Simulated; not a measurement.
# CoGe: structure and electronic properties, part 3 of 3

This session takes CoGe and sets out to relax cell and atoms and see whether it has a gap, which orbitals make up the states near it and how charge is shared.

DFT PBE, scalar-relativistic, plane waves, PAW.

## 4. Changed: hubbard.sites [{species: Co, l: d, u_eff: 3.0}], hubbard.double_counting amf

Contents of input.yaml:

```yaml
crystal:
  lattice:
    - [5.8591224479, -1.8792902939, 0.0088846313]
    - [5.8591224479, 1.8792902939, 0.0088846313]
    - [-0.8027925024, 0.0, 4.8623506679]
  atoms:
    - { symbol: Co, position: [0.0, 0.0, 0.0] }
    - { symbol: Co, position: [0.0, 0.0, 0.5] }
    - { symbol: Co, position: [0.8039663606, 0.8039663606, 0.6742761166] }
    - { symbol: Co, position: [0.1960336394, 0.1960336394, 0.3257238834] }
    - { symbol: Ge, position: [0.8167443904, 0.8167443904, 0.1824072665] }
    - { symbol: Ge, position: [0.1832556096, 0.1832556096, 0.8175927335] }
    - { symbol: Ge, position: [0.5688392958, 0.5688392958, 0.2801383347] }
    - { symbol: Ge, position: [0.4311607042, 0.4311607042, 0.7198616653] }
basis:
  ecutwfc: 420
kpoints:
  mp_grid: { grid: [10, 10, 8] }
hamiltonian:
  xc: pbe
  hubbard: { sites: [{ species: Co, l: d, u_eff: 3.0 }], double_counting: amf }
scf:
  occupations: { method: gaussian, width: 0.1 }
output:
  forces: true
  eigenvalues: true
  stress: true
```

On the command line:

```bash
$ dft run input.yaml --threads 2 --pin off --max-ram 5120MiB --backend cpu --events-out ev --progress --plain --runs-dir out
```

Log, cut to the lines that bear on the results:

```text
Warning: RAYON_NUM_THREADS=2 ignored (pool sized by the plan → 2); use --threads N
Co: projections on atomic orbitals take those of the free atom [Ne] 3s2 3p6 3d7 4s2, of charge +0.00 (hamiltonian.pseudopotentials.projection_atoms); the dataset's partial waves leave at most 1.4e-6 of an orbital's norm unspanned inside its sphere
[...]
  atom   5  Ge     0.00626626     0.00000000     0.01218888
  atom   6  Ge    -0.00626626    -0.00000000    -0.01218888
  atom   7  Ge     0.00483663    -0.00000000    -0.00138571
  atom   8  Ge    -0.00483663     0.00000000     0.00138571
[...]
--- Stress (GPa, compression-positive) ---
        0.469833      -0.000000       0.294737
       -0.000000      -0.131789      -0.000000
        0.294737      -0.000000       0.741353
  P = ⅓ Tr σ = 0.3598 GPa (3.598 kbar)
--- Band table (eV; the first three rows and the last of 227) ---
[...]
Occupation matrices written to <dir>
```

It took 2.2 min on 2 threads of Arm Neoverse V1, shared host; peak memory 2.4 GiB.

| run | ending | energy change | pressure (GPa) | gap (eV) | force (eV/Å) | cycles | time |
| --- | --- | --- | --- | --- | --- | --- | --- |
| step 3 | converged | 0 | 0.0 | 0.00 | 0.00 | - | 7.7 min |
| variant | converged | -27.7 meV/atom (U changed: no physical gain or loss) | 0.4 | 0.00 | 0.07 | 19 | 2.2 min |

Changing the Hubbard U moves the energy by -27.7 meV/atom, and the pressure goes from 0.0 to 0.4 GPa and the largest force goes from 0.00 to 0.07 eV/Å. The U term adds an energy of its own, so the shift says nothing about which run is better.

## 5. Electronic structure at the relaxed geometry

Contents of input.yaml:

```yaml
crystal:
  lattice:
    - [5.8591224479, -1.8792902939, 0.0088846313]
    - [5.8591224479, 1.8792902939, 0.0088846313]
    - [-0.8027925024, 0.0, 4.8623506679]
  atoms:
    - { symbol: Co, position: [0.0, 0.0, 0.0] }
    - { symbol: Co, position: [0.0, 0.0, 0.5] }
    - { symbol: Co, position: [0.8039663606, 0.8039663606, 0.6742761166] }
    - { symbol: Co, position: [0.1960336394, 0.1960336394, 0.3257238834] }
    - { symbol: Ge, position: [0.8167443904, 0.8167443904, 0.1824072665] }
    - { symbol: Ge, position: [0.1832556096, 0.1832556096, 0.8175927335] }
    - { symbol: Ge, position: [0.5688392958, 0.5688392958, 0.2801383347] }
    - { symbol: Ge, position: [0.4311607042, 0.4311607042, 0.7198616653] }
basis:
  ecutwfc: 420
kpoints:
  mp_grid: { grid: [10, 10, 8] }
  band_path:
    path:
      - [[0.0, 0.0, 0.0], [-0.27640738, 0.27640738, 0.0]]
      - [[-0.72359262, -0.27640738, 0.0], [-0.5, -0.5, 0.0], [0.0, 0.0, 0.0], [-0.5, -0.5, 0.5], [-0.73372734, -0.26627266, 0.5]]
      - [[-0.26627266, 0.26627266, 0.5], [0.0, 0.0, 0.5], [0.0, 0.0, 0.0]]
      - [[-0.5, 0.0, 0.5], [0.0, 0.0, 0.0], [-0.5, 0.0, 0.0]]
    npoints: 14
hamiltonian:
  xc: pbe
scf:
  occupations: { method: gaussian, width: 0.1 }
  n_extra_bands: 20
output:
  forces: true
  stress: true
  eigenvalues: true
  populations: true
  dos: { projected: true, de: 0.02, nscf_kmesh: { grid: [15, 15, 12] } }
  bader: true
  write_density: true
  write_potential: true
  elf: true
  volumetric_format: npy
```

On the command line:

```bash
$ dft run input.yaml --threads 2 --pin off --max-ram 5120MiB --backend cpu --events-out ev --progress --plain --runs-dir out
```

Log:

```text
Warning: RAYON_NUM_THREADS=2 ignored (pool sized by the plan → 2); use --threads N
scf.n_extra_bands = 20 over 62 filled bands (N_el = 124.0): the run solves 82 bands
[... 9 set-up lines as earlier in the session ...]
Crystal: 8 atoms, lattice volume = 107.105 Å³
Basis set: ecut = 420 eV, 2105 PW (Γ), exchange–correlation on 90×90×72 points (8 copies of the dense FFT grid, shifted against one another)
Bands: 82, of which v1, the nominal top of the filled ones, is band 62 counted from 1 (61 counted from 0)
[... 2 set-up lines as earlier in the session ...]
k-points: 227 of 800
[... 8 set-up lines as earlier in the session ...]
SCF iter   1: F=—  HF=-37686.190029 eV  |F-HF|=—  |Δ(HF+E_count)|=         —  Δρ=1.04e-2  dr2=1.08e-1  ethr=1.77e-3  ⟨swp⟩=5.0  Hψ=63556  notcnv=0  defer=1423
preconditioner: auto → Kerker (q_TF=auto, 2.796 Å⁻¹)  [metal: Δε(μ)=0.005 eV  Ē_g=18.547 eV  σ=0.100 eV  W_gap=0.03  n_scr=42 (ndim 8)  ℏωp=34.4 eV  f_vac=0.006  D(μ)=4.20/eV (n_scr^D=36)]
SCF iter   2: F=—  HF=-37686.186749 eV  |F-HF|=—  |Δ(HF+E_count)|=   3.28e-3  Δρ=4.63e-3  dr2=2.62e-2  ethr=8.72e-5  ⟨swp⟩=1.0  Hψ=21565  notcnv=0  defer=1548
SCF iter   3: F=—  HF=-37686.185635 eV  |F-HF|=—  |Δ(HF+E_count)|=   1.11e-3  Δρ=8.28e-4  dr2=1.38e-3  ethr=2.11e-5  ⟨swp⟩=1.0  Hψ=15659  notcnv=0  defer=1548
SCF iter   4: F=—  HF=-37686.185550 eV  |F-HF|=—  |Δ(HF+E_count)|=   8.49e-5  Δρ=2.85e-4  dr2=8.65e-5  ethr=1.12e-6  ⟨swp⟩=2.6  Hψ=25180  notcnv=0  defer=1548
SCF iter   5: F=—  HF=-37686.185583 eV  |F-HF|=—  |Δ(HF+E_count)|=   3.34e-5  Δρ=1.24e-4  dr2=1.47e-5  ethr=6.97e-8  ⟨swp⟩=2.0  Hψ=25320  notcnv=0  defer=1548
SCF iter   6: F=—  HF=-37686.185574 eV  |F-HF|=—  |Δ(HF+E_count)|=   8.71e-6  Δρ=5.94e-5  dr2=3.53e-6  ethr=1.19e-8  ⟨swp⟩=2.0  Hψ=25444  notcnv=0  defer=1548
SCF iter   7: F=—  HF=-37686.185574 eV  |F-HF|=—  |Δ(HF+E_count)|=   1.76e-7  Δρ=3.03e-5  dr2=1.16e-6  ethr=2.85e-9  ⟨swp⟩=2.2  Hψ=25409  notcnv=0  defer=1548
SCF iter   8: F=—  HF=-37686.185574 eV  |F-HF|=—  |Δ(HF+E_count)|=   8.96e-8  Δρ=1.68e-5  dr2=2.57e-7  ethr=9.37e-10  ⟨swp⟩=2.0  Hψ=26051  notcnv=0  defer=1548
SCF iter   9: F=-37686.185574 eV  HF=-37686.185574 eV  |F-HF|=1.60e-8  |Δ(HF+E_count)|=   1.21e-8  Δρ=4.28e-6  dr2=2.75e-8  ethr=8.06e-11  ⟨swp⟩=12.3  Hψ=124773  notcnv=0
SCF 1 converged in 9 iterations: F = -37686.185574 eV  dr2 = 2.75e-8
NSCF: frozen V_eff on 130 k-points
NSCF: frozen V_eff on 728 k-points
SCF converged after 9 iterations
Free energy (F): -37686.185574 eV
Harris-Foulkes:  -37686.185574 eV  (|F-HF|=1.60e-8)
Internal energy: -37686.164060 eV  (E = F + TS)
E sigma→0 (E₀):  -37686.174817 eV
Entropy (-TS):   -0.021514 eV (-2.689 meV/atom)
Fermi energy:    15.378346 eV
--- Per-component energies (eV) ---
  E_band       = -1387.914779
  E_kinetic    = 2275.099177
  E_local      = -21306.307721  (includes V_loc(G=0)·N_el)
  E_nonlocal   = 3505.141979
  E_hartree    = 9225.476042
  E_xc         = -942.192398
  E_vxc        = -1084.953571  (∫ρ·V_xc dr)
  E_paw        = -14152.184778  (= ΣΔE_a)
  E_vpaw       = -3227.852603  (= ΣTr[D̂ρ^β])
  E_aug_tail   = 0.001676  (compensation charges beyond the density's cutoff)
  E_ewald      = -16291.198038
  E_smearing   = -0.021514  (= −TS)
  E_closure    = -0.000000  (closes the sum)
  Σ components = -37686.185574   (vs F -37686.185574, Δ=0.00e0)
--- Forces (eV/Å), atoms counted from 1 ---
  atom   1  Co    -0.00000000     0.00000000     0.00000000
  atom   2  Co    -0.00000000     0.00000000     0.00000000
  atom   3  Co    -0.00174146    -0.00000000     0.00147809
  atom   4  Co     0.00174146     0.00000000    -0.00147809
  atom   5  Ge     0.00038392     0.00000000     0.00050422
  atom   6  Ge    -0.00038392    -0.00000000    -0.00050422
  atom   7  Ge     0.00039046    -0.00000000     0.00028762
  atom   8  Ge    -0.00039046     0.00000000    -0.00028762
  max |Σ_I F_I| component: 2.52e-29 eV/Å
--- Stress (GPa, compression-positive) ---
        0.003666      -0.000000       0.006222
       -0.000000       0.002063      -0.000000
        0.006222      -0.000000      -0.006773
  P = ⅓ Tr σ = -0.0003 GPa (-0.003 kbar)
--- Band table (eV; the first three rows and the last of 227) ---
  k-point 0: bands = ["-79.2769", "-79.2259", "-79.1469", "-79.1414", "-42.7458", "-42.6167", "-42.5761", "-42.5415", "-42.5276", "-42.5202", "-42.5136", "-42.4618", "-42.4530", "-42.4336", "-42.4229", "-42.3983", "-9.1431", "-9.1172", "-9.1092", "-9.1032", "-9.0987", "-9.0734", "-9.0713", "-9.0548", "-9.0542", "-9.0509", "-9.0467", "-9.0466", "-9.0423", "-9.0296", "-9.0237", "-9.0175", "-9.0100", "-9.0028", "-9.0004", "-8.9860", "2.7186", "6.2862", "6.8697", "7.6229", "9.8636", "10.4940", "11.4067", "11.6684", "12.0228", "12.3837", "12.5271", "12.7515", "12.9974", "13.0182", "13.0853", "13.4203", "13.8111", "14.2357", "14.2524", "14.4264", "14.4731", "14.5718", "14.9270", "14.9368", "15.2257", "15.9709", "16.3171", "16.3240", "16.8734", "17.0486", "17.7703", "19.4683", "19.6762", "19.8912", "20.9387", "21.0487", "21.3864", "22.0021", "22.6992", "23.1943", "23.2719", "24.3489", "25.4526", "26.0622", "26.5912", "26.7661"]
  k-point 1: bands = ["-79.2766", "-79.2262", "-79.1469", "-79.1413", "-42.7393", "-42.6182", "-42.5769", "-42.5407", "-42.5275", "-42.5210", "-42.5152", "-42.4651", "-42.4530", "-42.4326", "-42.4229", "-42.3991", "-9.1436", "-9.1148", "-9.1091", "-9.1070", "-9.0975", "-9.0745", "-9.0697", "-9.0557", "-9.0547", "-9.0516", "-9.0478", "-9.0440", "-9.0403", "-9.0291", "-9.0232", "-9.0177", "-9.0109", "-9.0025", "-9.0003", "-8.9857", "2.8157", "6.2596", "6.7605", "7.4319", "10.1840", "10.2836", "11.4458", "11.5561", "12.1571", "12.3339", "12.5159", "12.7656", "13.0126", "13.0310", "13.1392", "13.4004", "13.7451", "14.1604", "14.2859", "14.2908", "14.5100", "14.7508", "14.8577", "15.0861", "15.1486", "16.0157", "16.3093", "16.5509", "16.5552", "17.2153", "18.2465", "19.2751", "19.6637", "19.9809", "20.8344", "20.8830", "20.9223", "21.8881", "22.5002", "23.7953", "23.8105", "24.4561", "25.1008", "26.5031", "26.8005", "26.8353"]
  k-point 2: bands = ["-79.2757", "-79.2271", "-79.1469", "-79.1413", "-42.7211", "-42.6239", "-42.5789", "-42.5384", "-42.5272", "-42.5233", "-42.5198", "-42.4723", "-42.4529", "-42.4298", "-42.4230", "-42.4013", "-9.1435", "-9.1169", "-9.1084", "-9.1078", "-9.0956", "-9.0772", "-9.0667", "-9.0596", "-9.0545", "-9.0523", "-9.0492", "-9.0377", "-9.0373", "-9.0279", "-9.0222", "-9.0182", "-9.0131", "-9.0017", "-9.0005", "-8.9851", "3.1046", "5.8489", "6.5089", "7.5715", "9.7536", "10.5780", "11.4289", "11.5566", "12.2187", "12.2908", "12.6536", "12.8469", "12.9444", "13.0587", "13.2347", "13.3502", "13.7136", "13.9697", "14.2357", "14.3762", "14.4905", "14.8049", "14.8473", "14.9456", "15.3450", "16.0792", "16.4520", "16.5076", "16.9698", "17.7341", "18.6946", "19.0981", "19.1850", "20.0061", "20.1122", "20.5877", "21.1559", "21.6479", "22.6500", "24.3118", "24.6413", "24.7800", "25.0908", "25.3487", "26.4127", "26.8354"]
  k-point 226: bands = ["-79.2744", "-79.2284", "-79.1471", "-79.1411", "-42.6780", "-42.6478", "-42.5809", "-42.5316", "-42.5301", "-42.5297", "-42.5259", "-42.4845", "-42.4527", "-42.4271", "-42.4231", "-42.4011", "-9.1372", "-9.1330", "-9.1112", "-9.0959", "-9.0874", "-9.0850", "-9.0731", "-9.0601", "-9.0558", "-9.0523", "-9.0412", "-9.0370", "-9.0313", "-9.0275", "-9.0219", "-9.0199", "-9.0110", "-9.0026", "-9.0011", "-8.9843", "4.8214", "4.9054", "5.1170", "6.4021", "11.0394", "11.3792", "11.8684", "12.0089", "12.0916", "12.2734", "12.5147", "12.6869", "12.9719", "13.2306", "13.2827", "13.3832", "13.3910", "14.1720", "14.2593", "14.3373", "14.3917", "14.5029", "14.6593", "14.9943", "15.7311", "16.3088", "16.5717", "16.6998", "17.1224", "17.9839", "18.7254", "18.8564", "19.6116", "19.6414", "19.8004", "20.8395", "21.1684", "21.8039", "21.9300", "22.3465", "23.3751", "23.6707", "23.7386", "24.4965", "24.8459", "26.4524"]
--- Löwdin populations: 8 sites ---
  site symbol       q [e]
     0     Co     16.5926
     1     Co     16.6064
     2     Co     16.5863
     3     Co     16.5863
     4     Ge     14.2390
     5     Ge     14.2390
     6     Ge     14.2360
     7     Ge     14.2360
  spilling = 0.005470 (of n_electrons = 124.000000)
--- Bader charges: 8 sites ---
  site symbol  charge [e]  shift [e]
     0     Co     -0.1508     0.0041
     1     Co     -0.1827     0.0043
     2     Co     -0.1627     0.0022
     3     Co     -0.1627     0.0022
     4     Ge      0.1364     0.0016
     5     Ge      0.1364     0.0016
     6     Ge      0.1930     0.0049
     7     Ge      0.1930     0.0049
  estimated error of the sums over rays = 4.4e-4 e
```

Run time: 6 min. Hardware: 2 threads of Arm Neoverse V1, shared host; peak memory 3.2 GiB.

Site by site:

| atom | Löwdin electrons | Bader charge (e) | Bader volume (Å³) |
| --- | --- | --- | --- |
| Co1 | 16.59 | -0.15 | 11.4 |
| Co2 | 16.61 | -0.18 | 11.3 |
| Co3 | 16.59 | -0.16 | 12.1 |
| Co4 | 16.59 | -0.16 | 12.1 |
| Ge5 | 14.24 | +0.14 | 15.7 |
| Ge6 | 14.24 | +0.14 | 15.7 |
| Ge7 | 14.24 | +0.19 | 14.4 |
| Ge8 | 14.24 | +0.19 | 14.4 |

The Löwdin counts miss 0.68 of the 124 electrons, which the atomic orbitals do not span, so they are no charges.

bands.tsv at the labelled points (eV, zero at the Fermi level; the bands nearest the Fermi level):

```
point  band 58  band 59  band 60  band 61  band 62  band 63  band 64  band 65
    Γ    -0.81    -0.45    -0.44    -0.15     0.59     0.94     0.95     1.50
    C    -0.86    -0.77    -0.74    -0.55    -0.53    -0.46    -0.45     0.59
   C2    -0.86    -0.77    -0.74    -0.55    -0.53    -0.46    -0.45     0.59
   Y2    -0.78    -0.45    -0.38    -0.33    -0.21     0.45     1.25     2.08
    Γ    -0.81    -0.45    -0.44    -0.15     0.59     0.94     0.95     1.50
   M2    -0.88    -0.72    -0.38     0.35     0.93     1.19     1.32     1.74
    D    -0.92    -0.79    -0.71    -0.57    -0.53    -0.51    -0.03     1.14
   D2    -0.92    -0.79    -0.71    -0.57    -0.53    -0.51    -0.03     1.14
    A    -0.77    -0.68    -0.40     0.14     0.65     1.63     1.85     2.23
    Γ    -0.81    -0.45    -0.44    -0.15     0.59     0.94     0.95     1.50
   L2    -0.96    -0.77    -0.75    -0.62    -0.50    -0.45    -0.07     0.86
    Γ    -0.81    -0.45    -0.44    -0.15     0.59     0.94     0.95     1.50
   V2    -0.90    -0.83    -0.77    -0.63    -0.54    -0.47    -0.46     0.57
```

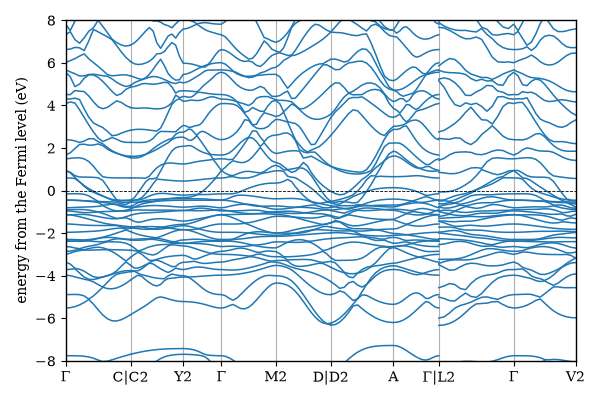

Bands along the path. Deeper bands lie below the window drawn.

States per cell in windows of 1 eV, from dos.tsv and pdos.tsv (zero at the Fermi level):

```csv
from,to,total,Co 3d,Ge 4s,Ge 4p
-8,-7,1.25,0.20,0.87,0.12
-7,-6,0.31,0.04,0.02,0.18
-6,-5,2.16,0.43,0.16,1.26
-5,-4,3.82,1.32,0.24,1.94
-4,-3,5.94,3.21,0.16,2.29
-3,-2,9.33,6.87,0.09,2.10
-2,-1,10.62,9.28,0.07,0.97
-1,0,11.81,10.55,0.17,0.81
0,1,4.19,2.91,0.18,0.94
1,2,3.32,1.57,0.45,1.13
2,3,3.43,1.04,0.49,1.60
3,4,2.72,0.57,0.27,1.53
4,5,3.58,0.53,0.17,2.23
5,6,3.30,0.37,0.09,2.00
```

A further 79 or so states lie below the table's range.

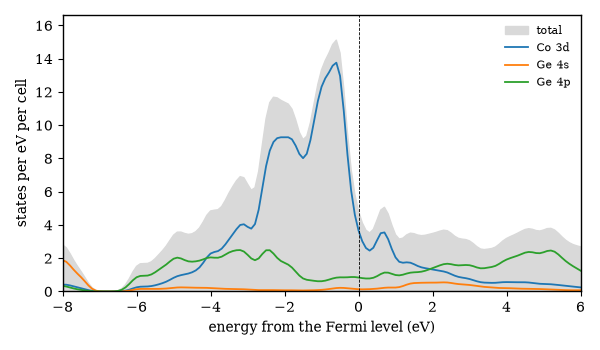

Total and projected density of states, smoothed over about 0.40 eV.

The maps below are laid out on this run's own conventional cell (a, b, c = 11.718, 3.759, 4.928 Å).

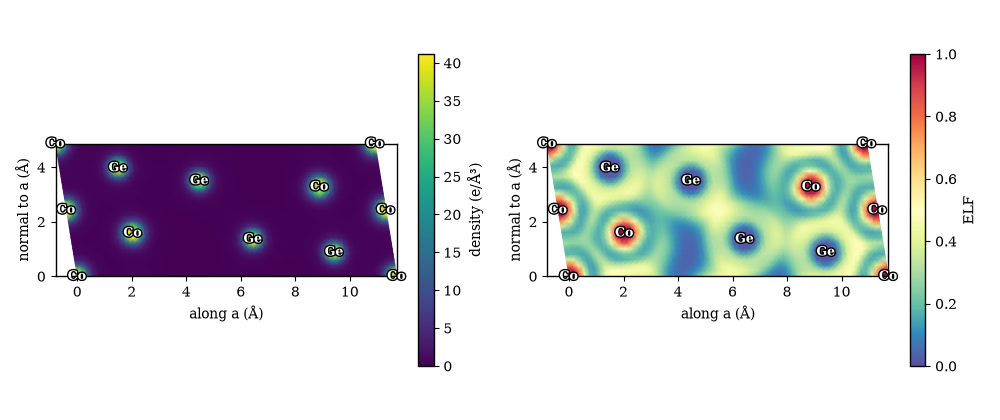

Density (left) and ELF (right) in a lattice plane of the grid's cell (edges 11.72 and 4.93 Å, at 0.000 of the third edge), which holds Co and Ge. Only atoms in the plane are labelled; the density scale stops at 41.19 e/Å³. Both are smooth fields of the valence electrons: close to the nuclei they are not physical.

Outside the cores ELF peaks at 0.52 beside Ge, off the lines to its neighbours, 1.2 Å from Ge; 0.51 on the Ge–Co line, 1.2 Å from Ge; 0.49 on the Ge–Ge line, 1.5 Å from Ge.

## 6. Results

What follows sums up all 3 parts. Changes of volume or cell count from the first structure of part 1.

```
                                                                                                      quantity                                                                                                 value
                                                                                   relaxed cell (conventional)                            a = 11.718 Å, b = 3.759 Å, c = 4.928 Å, α = 90.00°, β = 99.29°, γ = 90.00°
                                                                                          space group (0.01 Å)                                                                                         C2/m (No. 12)
                                                                                                        volume                                                                                         13.39 Å³/atom
                                       formation energy (elements from runs with the same settings, not shown)                                                                                         -0.21 eV/atom
                                                                                                           gap                                                                                          none (metal)
                                                                                     states at the Fermi level                                                                                  4.36 per eV per cell
                                                                                                 Bader charges                                                                Co -0.18 to -0.15, Ge +0.14 to +0.19 e
step 4, run with hubbard.sites [{species: Co, l: d, u_eff: 3.0}], hubbard.double_counting amf (against step 3)  -27.7 meV/atom; the pressure goes from 0.0 to 0.4 GPa; the largest force goes from 0.00 to 0.07 eV/Å
```

In words: The cell grew by 3.3 % in volume on relaxing. There is no gap at this level. Of the projected weight within 0.25 eV of the Fermi level, the largest part is Co 3d (77 %). Bader charges reach 0.2 e, so charge transfer in this metal is small. A spin-polarised run here lost its starting moments, which speaks against magnetism, though one start doesn't rule it out.
